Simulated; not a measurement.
Band-structure calculation of Ir3Ru2

System: Ir3Ru2 (10 atoms in the cell).
Method: DFT PBEsol, scalar-relativistic, plane waves, PAW, no spin polarisation.

The structure was made by a generator, so it may or may not be a known phase. Figures and captions count atoms from 1; the log counts them from 0 in places.

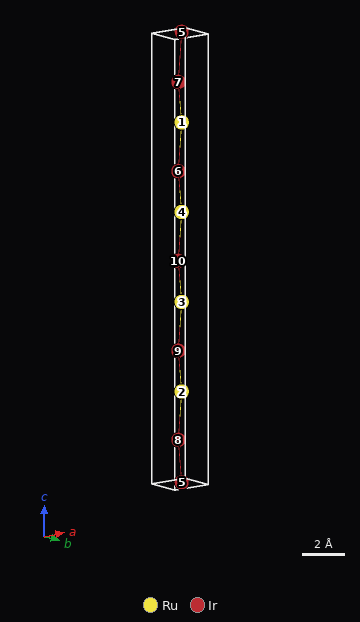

The structure (ball-and-stick view of the cell of the calculation, seen at an oblique angle; atoms are numbered from 1 in the order of the input). An atom can appear more than once, as a periodic image.

The input:
```yaml
crystal:
  lattice:
    - [2.7398347568, 0.0, 0.0]
    - [-1.3699173784, 2.3727665016, 0.0]
    - [0.0, 0.0, 21.8756197667]
  atoms:
    - { symbol: Ru, position: [0.6666666667, 0.3333333333, 0.7986774537] }
    - { symbol: Ru, position: [0.6666666667, 0.3333333333, 0.2013225463] }
    - { symbol: Ru, position: [0.6666666667, 0.3333333333, 0.4002079435] }
    - { symbol: Ru, position: [0.6666666667, 0.3333333333, 0.5997920565] }
    - { symbol: Ir, position: [0.6666666667, 0.3333333333, 0.0] }
    - { symbol: Ir, position: [0.3333333333, 0.6666666667, 0.6991905017] }
    - { symbol: Ir, position: [0.3333333333, 0.6666666667, 0.8971625444] }
    - { symbol: Ir, position: [0.3333333333, 0.6666666667, 0.1028374556] }
    - { symbol: Ir, position: [0.3333333333, 0.6666666667, 0.3008094983] }
    - { symbol: Ir, position: [0.3333333333, 0.6666666667, 0.5] }
basis:
  ecutwfc: 420
kpoints:
  mp_grid: { grid: [18, 18, 2] }
  band_path:
    path:
      - [[0.0, 0.0, 0.0], [0.5, 0.0, 0.0], [0.33333333, 0.33333333, 0.0], [0.0, 0.0, 0.0], [0.0, 0.0, 0.5], [0.5, 0.0, 0.5], [0.33333333, 0.33333333, 0.5], [0.0, 0.0, 0.5]]
      - [[0.5, 0.0, 0.5], [0.5, 0.0, 0.0]]
      - [[0.33333333, 0.33333333, 0.5], [0.33333333, 0.33333333, 0.0]]
    npoints: 14
hamiltonian:
  xc: pbesol
scf:
  occupations: { method: gaussian, width: 0.1 }
  n_extra_bands: 25
output:
  forces: true
  stress: true
  eigenvalues: true
  populations: true
  dos: { projected: true, de: 0.02, nscf_kmesh: { grid: [22, 22, 3] } }
  bader: true
  write_density: true
  write_potential: true
  elf: true
  volumetric_format: npy
```

Machine: 4 threads of Intel Xeon @ 2.50GHz (Skylake/Cascade Lake), 189 GiB of memory available, shared host.

Launched with:
```bash
dft run input.yaml --threads 4 --pin off --max-ram 8192MiB --backend cpu --events-out ev --progress --plain --runs-dir out
```

Output:
```
scf.n_extra_bands = 25 over 83 filled bands (N_el = 166.0): the run solves 108 bands
Engine: dft, x86_64-unknown-linux-gnu
Pseudopotentials: kind: paw
Pseudopotential: Ru, paw, valence charge 16, recommended cutoff 420 eV (normal), Ru.paw
Pseudopotential: Ir, paw, valence charge 17, recommended cutoff 420 eV (normal), Ir.paw
Functional definition: PBEsol
  exchange = pbesol_x
  correlation = pbesol_c
Crystal: 10 atoms, lattice volume = 142.213 Å³
Basis set: ecut = 420 eV, 2791 PW (Γ), exchange–correlation on 40×40×300 points (8 copies of the dense FFT grid, shifted against one another)
Bands: 108, of which v1, the nominal top of the filled ones, is band 83 counted from 1 (82 counted from 0)
Symmetry: 12 space group operations
Space group: P-6m2 (ITA 187), of the structure as read, at distance tolerance 5.2e-5 Å
k-points: 74 of 648 (time reversal used)
Non-local potential: Ru, projectors of the file, l = 0: 3, l = 1: 2, l = 2: 2, l = 3: 1
Non-local potential: Ir, projectors of the file, l = 0: 3, l = 1: 2, l = 2: 2, l = 3: 1
PAW form: soft (Blöchl's): semilocal exchange-correlation on the pseudo side does not see the compensation charge
PAW frozen core: Ru, regenerated for the run's functional, and the local potential with it (the file was generated under x = pbe(κ = 0.804, μ = 0.2195149727645171), c = pbe(β = 0.06672455060314922))
PAW frozen core: Ir, regenerated for the run's functional, and the local potential with it (the file was generated under x = pbe(κ = 0.804, μ = 0.2195149727645171), c = pbe(β = 0.06672455060314922))
PAW one-centre angular grid: Ru, 590 points (default); XC on 64 Gauss nodes
PAW one-centre angular grid: Ir, 590 points (default); XC on 64 Gauss nodes
Initial density: superposition of atomic densities (neutral atoms: chi_scale 0, normalization atom), corrected by the library's trained network
Initial wavefunctions: pseudopotential atomic-orbital guess
Functional: x = pbesol(κ = 0.804, μ = 0.12345679012345678), c = pbesol(β = 0.046)
SCF iter   1: F=—  HF=-94060.241837 eV  |F-HF|=—  |Δ(HF+E_count)|=         —  Δρ=1.16e-2  dr2=2.29e-1  ethr=1.77e-3  ⟨swp⟩=5.2  Hψ=26176  notcnv=0  defer=337
preconditioner: auto → Kerker (q_TF=auto, 2.800 Å⁻¹)  [metal: Δε(μ)=0.002 eV  Ē_g=8.630 eV  σ=0.100 eV  W_gap=0.01  n_scr=60 (ndim 8)  ℏωp=28.9 eV  f_vac=0.000  D(μ)=10.85/eV (n_scr^D=138)]
SCF iter   2: F=—  HF=-94060.229228 eV  |F-HF|=—  |Δ(HF+E_count)|=   1.26e-2  Δρ=6.09e-3  dr2=8.60e-2  ethr=1.38e-4  ⟨swp⟩=1.0  Hψ=9250  notcnv=0  defer=403
SCF iter   3: F=—  HF=-94060.224369 eV  |F-HF|=—  |Δ(HF+E_count)|=   4.86e-3  Δρ=7.37e-4  dr2=6.47e-3  ethr=5.18e-5  ⟨swp⟩=2.2  Hψ=9552  notcnv=0  defer=403
SCF iter   4: F=—  HF=-94060.224397 eV  |F-HF|=—  |Δ(HF+E_count)|=   2.86e-5  Δρ=1.48e-4  dr2=7.52e-4  ethr=3.90e-6  ⟨swp⟩=1.0  Hψ=6943  notcnv=0  defer=403
SCF iter   5: F=—  HF=-94060.224400 eV  |F-HF|=—  |Δ(HF+E_count)|=   2.88e-6  Δρ=8.80e-5  dr2=1.31e-5  ethr=4.53e-7  ⟨swp⟩=1.0  Hψ=6947  notcnv=0  defer=403
SCF iter   6: F=—  HF=-94060.224419 eV  |F-HF|=—  |Δ(HF+E_count)|=   1.84e-5  Δρ=1.62e-5  dr2=7.50e-6  ethr=7.91e-9  ⟨swp⟩=2.3  Hψ=10264  notcnv=0  defer=421
SCF iter   7: F=-94060.224419 eV  HF=-94060.224419 eV  |F-HF|=1.71e-8  |Δ(HF+E_count)|=   7.37e-8  Δρ=4.77e-6  dr2=3.35e-8  ethr=6.02e-11  ⟨swp⟩=12.1  Hψ=54640  notcnv=0
SCF 1 converged in 7 iterations: F = -94060.224419 eV  dr2 = 3.35e-8
  greatest PAW one-centre occupation: 1.000 electrons in one spin orbital (limit 2), on the Ir atom at site 8 (counted from 0), in its partial waves of l = 0
```

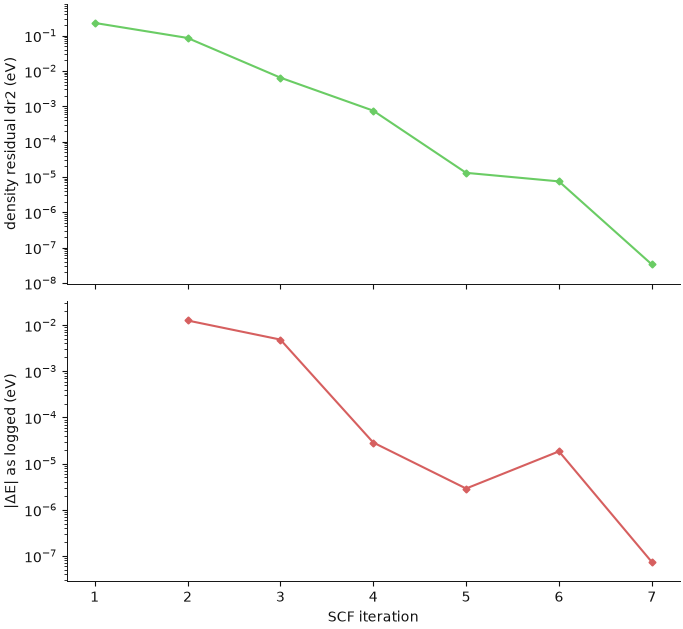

Convergence of the self-consistent field: density residual dr2 and size of the energy change against the SCF iteration. The residual falls at every step.

```
NSCF: frozen V_eff on 129 k-points
NSCF: frozen V_eff on 104 k-points
SCF converged after 7 iterations
Free energy (F): -94060.224419 eV
Harris-Foulkes:  -94060.224419 eV  (|F-HF|=1.71e-8)
Internal energy: -94060.169241 eV  (E = F + TS)
E sigma→0 (E₀):  -94060.196830 eV
Entropy (-TS):   -0.055177 eV (-5.518 meV/atom)
Fermi energy:    24.250119 eV
--- Per-component energies (eV) ---
  E_band       = -831.638067
  E_kinetic    = 5783.097170
  E_local      = -11676.630794  (includes V_loc(G=0)·N_el)
  E_nonlocal   = 1833.356547
  E_hartree    = 4135.667105
  E_xc         = -2353.258858
  E_vxc        = -2748.107324  (∫ρ·V_xc dr)
  E_paw        = -68128.702663  (= ΣΔE_a)
  E_vpaw       = -2294.682033  (= ΣTr[D̂ρ^β])
  E_aug_tail   = -0.000373  (compensation charges beyond the density's cutoff)
  E_ewald      = -23656.302268
  E_core_change = 2.604893  (= ΣΔE_core)
  E_smearing   = -0.055177  (= −TS)
  E_closure    = 0.000000  (closes the sum)
  Σ components = -94060.224419   (vs F -94060.224419, Δ=0.00e0)
--- Forces (eV/Å), atoms counted from 1 ---
  atom   1  Ru    -0.00000000    -0.00000000     0.01150881
  atom   2  Ru    -0.00000000    -0.00000000    -0.01150881
  atom   3  Ru     0.00000000    -0.00000000    -0.00232911
  atom   4  Ru     0.00000000    -0.00000000     0.00232911
  atom   5  Ir    -0.00000000    -0.00000000    -0.00000000
  atom   6  Ir     0.00000000     0.00000000    -0.00055439
  atom   7  Ir    -0.00000000     0.00000000    -0.01847212
  atom   8  Ir     0.00000000     0.00000000     0.01847212
  atom   9  Ir     0.00000000     0.00000000     0.00055439
  atom  10  Ir     0.00000000     0.00000000     0.00000000
  max |Σ_I F_I| component: 2.04e-16 eV/Å
--- Stress (GPa, compression-positive) ---
      -10.831258       0.000000      -0.000000
       -0.000000     -10.831258       0.000000
       -0.000000       0.000000     -11.152796
  P = ⅓ Tr σ = -10.9384 GPa (-109.384 kbar)
--- Band table (eV; the first three rows and the last of 74) ---
  k-point 0: bands = ["-68.6868", "-68.6868", "-68.6755", "-68.6730", "-68.6598", "-68.5243", "-48.9433", "-48.9433", "-48.8940", "-48.8936", "-25.7312", "-25.5686", "-25.5667", "-25.5522", "-25.5236", "-25.2346", "-25.2346", "-25.2346", "-25.2346", "-25.2296", "-25.2296", "-25.2214", "-25.2214", "-25.2163", "-25.2121", "-25.2121", "-25.0789", "-25.0789", "-19.0253", "-19.0246", "-18.9656", "-18.9434", "-18.5515", "-18.5515", "-18.5515", "-18.5515", "-18.5108", "-18.5108", "-18.5103", "-18.5103", "13.7771", "14.4827", "14.6245", "15.3609", "15.3658", "16.2228", "17.3234", "17.4104", "17.5830", "17.7605", "20.1027", "20.3261", "20.4154", "20.4154", "20.4411", "20.4411", "20.5219", "20.5219", "20.5691", "20.5691", "20.6065", "20.6889", "20.6889", "20.8374", "20.8374", "20.9459", "21.0622", "21.1687", "21.1715", "21.2218", "21.2218", "21.4317", "21.4317", "21.5741", "21.5741", "21.8459", "21.8459", "22.1575", "22.1575", "22.7102", "22.7102", "22.7438", "22.7438", "22.7718", "22.9559", "23.6659", "23.6659", "23.6692", "23.6692", "24.2426", "24.3770", "24.3770", "24.5559", "24.5559", "24.7619", "24.7619", "24.8537", "24.8537", "24.8804", "24.8804", "32.2702", "34.1524", "34.6018", "37.3772", "37.4551", "37.6233", "37.6434", "37.6924"]
  k-point 1: bands = ["-68.6868", "-68.6868", "-68.6755", "-68.6730", "-68.6598", "-68.5243", "-48.9433", "-48.9433", "-48.8940", "-48.8936", "-25.7312", "-25.5700", "-25.5648", "-25.5528", "-25.5235", "-25.2346", "-25.2346", "-25.2346", "-25.2346", "-25.2296", "-25.2296", "-25.2214", "-25.2214", "-25.2163", "-25.2121", "-25.2121", "-25.0789", "-25.0789", "-19.0253", "-19.0246", "-18.9656", "-18.9434", "-18.5515", "-18.5515", "-18.5515", "-18.5515", "-18.5108", "-18.5108", "-18.5103", "-18.5103", "13.7817", "14.3844", "14.8808", "15.0075", "15.5682", "16.2129", "17.3222", "17.4123", "17.5821", "17.7611", "20.1447", "20.1893", "20.4221", "20.4221", "20.4374", "20.4374", "20.5002", "20.5002", "20.6006", "20.6006", "20.6782", "20.6782", "20.6890", "20.8315", "20.8315", "20.8492", "21.0348", "21.1150", "21.2590", "21.2590", "21.3581", "21.3581", "21.6487", "21.6487", "21.7865", "21.7865", "21.8136", "21.8664", "22.3350", "22.3350", "22.3540", "22.3540", "23.1862", "23.1862", "23.1956", "23.1956", "23.6918", "23.9521", "24.0286", "24.0286", "24.1854", "24.1854", "24.6371", "24.6371", "24.7557", "24.7557", "24.8394", "24.8394", "24.8837", "24.8837", "32.5403", "33.2752", "36.0236", "36.2612", "37.4127", "37.4286", "37.6797", "37.8532"]
  k-point 2: bands = ["-68.6857", "-68.6857", "-68.6743", "-68.6718", "-68.6586", "-68.5232", "-48.9405", "-48.9405", "-48.8913", "-48.8909", "-25.7262", "-25.5663", "-25.5642", "-25.5510", "-25.5213", "-25.2517", "-25.2516", "-25.2501", "-25.2464", "-25.2386", "-25.2386", "-25.2340", "-25.2292", "-25.2255", "-25.2162", "-25.2051", "-25.0948", "-25.0826", "-19.0226", "-19.0219", "-18.9628", "-18.9414", "-18.5717", "-18.5717", "-18.5563", "-18.5563", "-18.5309", "-18.5306", "-18.5156", "-18.5150", "13.8949", "14.6005", "14.7412", "15.4764", "15.4808", "16.3381", "17.4125", "17.5017", "17.6753", "17.8543", "20.0576", "20.1526", "20.2725", "20.3823", "20.4578", "20.4796", "20.4998", "20.5247", "20.5273", "20.5517", "20.6088", "20.6545", "20.7734", "20.7832", "20.7911", "20.9212", "20.9694", "21.0768", "21.2536", "21.2842", "21.4029", "21.4072", "21.4806", "21.4984", "21.6329", "21.7887", "21.9221", "22.0291", "22.0865", "22.5023", "22.5670", "22.6737", "22.7114", "22.7487", "22.8090", "23.4358", "23.6444", "23.6480", "23.6927", "23.7089", "24.3808", "24.5300", "24.5528", "24.6594", "24.7897", "24.8828", "24.9195", "25.1899", "25.2753", "25.8163", "32.2592", "34.1598", "34.6036", "37.5268", "37.6076", "37.7213", "37.8280", "37.8626"]
  k-point 73: bands = ["-68.6435", "-68.6435", "-68.6297", "-68.6296", "-68.6164", "-68.4835", "-48.8406", "-48.8406", "-48.7911", "-48.7911", "-25.6634", "-25.6347", "-25.6243", "-25.6242", "-25.6178", "-25.6177", "-25.6092", "-25.6083", "-25.6045", "-25.6008", "-25.5951", "-25.4753", "-25.4748", "-25.4672", "-25.4396", "-25.4352", "-25.3312", "-25.2571", "-19.0092", "-19.0091", "-19.0087", "-19.0087", "-18.9716", "-18.9689", "-18.9665", "-18.9638", "-18.9272", "-18.9272", "-18.8632", "-18.8558", "17.9179", "18.0873", "18.3667", "18.4705", "18.5417", "18.5843", "18.7156", "18.7246", "18.7496", "18.8298", "18.8584", "18.9234", "18.9955", "19.1536", "19.2290", "19.3037", "19.4955", "19.6384", "19.6667", "19.6908", "20.1521", "20.2691", "20.2731", "20.2878", "20.3084", "20.6857", "20.7300", "21.0961", "21.1624", "21.2463", "21.8300", "22.1961", "22.3681", "22.4557", "22.5405", "22.5966", "23.2940", "23.4470", "24.3891", "24.4896", "24.6524", "24.6559", "24.6834", "24.7179", "24.7264", "24.7358", "24.8239", "24.8349", "24.9147", "24.9921", "28.8280", "28.8968", "29.3873", "29.8375", "29.8897", "30.6571", "30.6923", "30.7549", "31.0728", "31.1094", "31.6022", "31.6538", "31.9207", "32.3197", "32.3684", "33.9923", "34.1149", "34.1515"]
--- Löwdin populations: 10 sites ---
  site symbol       q [e]
     0     Ru     15.9951
     1     Ru     15.9951
     2     Ru     16.0034
     3     Ru     16.0034
     4     Ir     16.8199
     5     Ir     16.6927
     6     Ir     16.7385
     7     Ir     16.7385
     8     Ir     16.6927
     9     Ir     16.6962
  spilling = 0.009786 (of n_electrons = 166.000000)
--- Bader charges: 10 sites ---
  site symbol  charge [e]  shift [e]
     0     Ru      0.2013     0.0004
     1     Ru      0.2013     0.0004
     2     Ru      0.1855     0.0003
     3     Ru      0.1855     0.0003
     4     Ir     -0.0292     0.0000
     5     Ir     -0.1864     0.0003
     6     Ir     -0.0919     0.0002
     7     Ir     -0.0919     0.0002
     8     Ir     -0.1864     0.0003
     9     Ir     -0.1876     0.0003
  estimated error of the sums over rays = 7.4e-4 e
```

File bader_charges.tsv:
```
# site	symbol	x_ang	y_ang	z_ang	partial_charge_e	electrons	volume_ang3	relative_density_drop	shared_charge_e	partial_wave_shift_e
# quadrature_error_electrons = 7.4e-4
0	Ru	1.3699	0.7909	17.4716	0.20127	43.79873	13.23	-	0.20127	0.00039
1	Ru	1.3699	0.7909	4.4041	0.20127	43.79873	13.23	-	0.20127	0.00039
2	Ru	1.3699	0.7909	8.7548	0.18549	43.81451	13.35	-	0.18549	0.00030
3	Ru	1.3699	0.7909	13.1208	0.18548	43.81452	13.35	-	0.18548	0.00030
4	Ir	1.3699	0.7909	0.0000	-0.02915	77.02915	14.68	-	-0.02915	0.00000
5	Ir	0.0000	1.5818	15.2952	-0.18642	77.18642	14.96	-	-0.18642	0.00032
6	Ir	0.0000	1.5818	19.6260	-0.09194	77.09194	14.72	-	-0.09194	0.00023
7	Ir	0.0000	1.5818	2.2496	-0.09194	77.09194	14.72	-	-0.09194	0.00023
8	Ir	0.0000	1.5818	6.5804	-0.18643	77.18643	14.96	-	-0.18643	0.00032
9	Ir	0.0000	1.5818	10.9378	-0.18763	77.18763	15.01	-	-0.18763	0.00028
```

File populations.tsv:
```
# site	symbol	l	j	q
# orbitals = lowdin
# n_electrons = 166.000000
# spilling = 0.009786
0	Ru	0_4S	-	1.966571
0	Ru	0_5S	-	0.845659
0	Ru	1_4P	-	5.995739
0	Ru	2_4D	-	7.187092
1	Ru	0_4S	-	1.966571
1	Ru	0_5S	-	0.845659
1	Ru	1_4P	-	5.995739
1	Ru	2_4D	-	7.187092
2	Ru	0_4S	-	1.966928
2	Ru	0_5S	-	0.846068
2	Ru	1_4P	-	5.995732
2	Ru	2_4D	-	7.194712
3	Ru	0_4S	-	1.966928
3	Ru	0_5S	-	0.846068
3	Ru	1_4P	-	5.995732
3	Ru	2_4D	-	7.194712
4	Ir	0_5S	-	1.989963
4	Ir	0_6S	-	0.977744
4	Ir	1_5P	-	5.997110
4	Ir	2_5D	-	7.855105
5	Ir	0_5S	-	1.984539
5	Ir	0_6S	-	0.928549
5	Ir	1_5P	-	5.995973
5	Ir	2_5D	-	7.783638
6	Ir	0_5S	-	1.987108
6	Ir	0_6S	-	0.947912
6	Ir	1_5P	-	5.996380
6	Ir	2_5D	-	7.807098
7	Ir	0_5S	-	1.987108
7	Ir	0_6S	-	0.947912
7	Ir	1_5P	-	5.996380
7	Ir	2_5D	-	7.807098
8	Ir	0_5S	-	1.984539
8	Ir	0_6S	-	0.928549
8	Ir	1_5P	-	5.995973
8	Ir	2_5D	-	7.783638
9	Ir	0_5S	-	1.984707
9	Ir	0_6S	-	0.928272
9	Ir	1_5P	-	5.995994
9	Ir	2_5D	-	7.787185
```

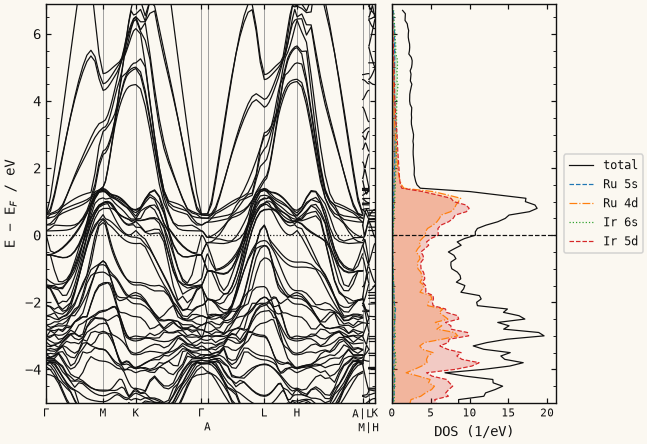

Band structure along Γ–M–K–Γ–A–L–H–A|L–M|H–K and density of states (projected on Löwdin-orthogonalised atomic shells), with energies from the Fermi level. Bands cross the Fermi level: a metal at this level of theory.

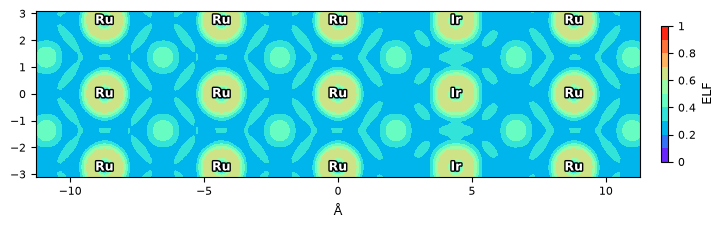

ELF on the (11̄0) plane of the conventional cell. Ru–Ru (2.74 Å): the ELF is about 0.30 at the midpoint (no localised pair between them). Ir–Ir (2.74 Å): the ELF is about 0.35 at the midpoint (metallic bonding. The strong features right at Ru and Ir lie inside the PAW spheres (semicore, d or f shells) and say nothing about bonding. In a PAW calculation such maps are meaningful between the atoms, not at the nuclei.

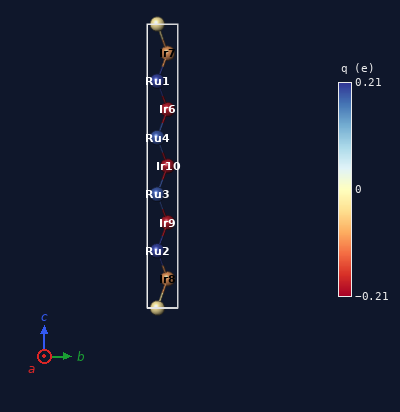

Bader charges, as the colour of each atom (ball-and-stick view of the cell of the calculation, along the a axis; atoms are numbered from 1 in the order of the input). By element: Ru +0.19 to +0.20 and Ir −0.19 to −0.03 e.

Summary:

| quantity | value |
| --- | --- |
| outcome | converged |
| space group (tolerance 0.01 Å) | P-6m2 (187) |
| electrons treated | 166 |
| free energy | −94060.2244 eV |
| Fermi energy | 24.250 eV |
| gap on the k-point mesh | none (metallic) |
| pressure | −10.94 GPa |
| largest force (length of the vector) | 0.018 eV/Å |
| wall time | 3 min (CPU time 12 min) |
| peak memory | 1.7 GiB |

Spin–orbit coupling is left out, which matters for Ir. The cell is under a tension of 10.9 GPa at this level, so it is not at its equilibrium volume.
